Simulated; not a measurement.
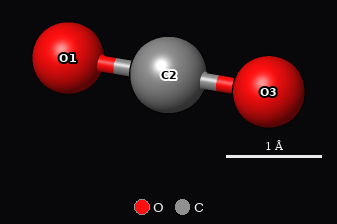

Fig. 1: The structure (ball-and-stick view, seen at a tilt; atoms are numbered from 1 in the order of the input). Bond lengths as drawn: C–O 1.16 Å.

# CO2: single-point calculation

System: CO2.
Method: RKS PBE-QIDH (frozen core)/def2-TZVPP.

The geometry comes from this level: PBE0-D4/def2-TZVP.

**Log**
```
Functional definition: PBE-QIDH
  name "PBE-QIDH"
  cite "Brémond, Sancho-García, Pérez-Jiménez & Adamo, J. Chem. Phys. 141, 031101 (2014) doi:10.1063/1.4890314"
  cite "Perdew, Burke & Ernzerhof, Phys. Rev. Lett. 77, 3865 (1996) doi:10.1103/PhysRevLett.77.3865"
  parameter a = 3^(-1/3)
  parameter c = 1/3
  exchange = (1 - a)*pbe_x + a*exact_x
  correlation = (1 - c)*pbe_c + c*(mp2_os + mp2_ss)
614 factors; integrals over basis functions are off by at most 1.3e-3 eV
mean field evaluation 1: about -5119.1060 eV, gradient 3.9e1 eV
mean field evaluation 2: about -5119.1091 eV, gradient 3.9e1 eV
mean field evaluation 4: about -5121.4642 eV, gradient 1.6e0 eV
mean field evaluation 8: about -5121.4719 eV, gradient 8.6e-2 eV
mean field evaluation 16: about -5121.4719 eV, gradient 6.7e-6 eV
mean field -5121.47194314 eV, -188.2106224522 hartree, gradient 6.7e-6 eV, S^2 0.000000; 0 other end points of the search recorded, 0 dependent functions left out
3 core orbitals not correlated: weight in the atoms' cores, before any rotation towards them, 1.000 or more for the frozen orbitals, at most 0.000 for the correlated occupied ones
reference -5121.47194907 eV, -188.2106226699 hartree; 8, 8 occupied and 82, 82 virtual orbitals, 614 factors
second order -18.40939651 eV of doubles, -0.00000000 eV of singles
Total energy: -5127.60841457 eV, -188.4361336177 hartree
```

The run was set up as follows.

**The input**
```yaml
crystal:
  periodic: [false, false, false]
  atoms:
    - {symbol: O, position_ang: [0.784003, 0.598869, -0.193741]}
    - {symbol: C, position_ang: [0.652399, 1.746698, -0.251031]}
    - {symbol: O, position_ang: [0.520829, 2.894541, -0.308328]}
basis:
  gaussian: {orbitals: def2-TZVPP}
hamiltonian: {xc: {name: PBE-QIDH}}
```

Launch command:
```bash
dft run in.yaml --threads 4 --pin off --events-out ev --progress --plain --max-ram 9574MiB
```

**Key numbers**

```json
{"quantity": "outcome", "value": "converged"}
{"quantity": "total energy", "value": "−5127.6084 eV"}
{"quantity": "mean-field energy", "value": "−5121.4719 eV"}
{"quantity": "SCF solution under orbital rotations", "value": "stable"}
{"quantity": "hardware", "value": "4 threads of Arm Neoverse V2, 23 GiB of memory available, shared host"}
{"quantity": "peak memory", "value": "0.54 GiB"}
```

Timing: the run behind this (3 atoms in its input) needed 0.45 s on 4 threads of Arm Neoverse V2. The machine was shared, and the program was a development build.
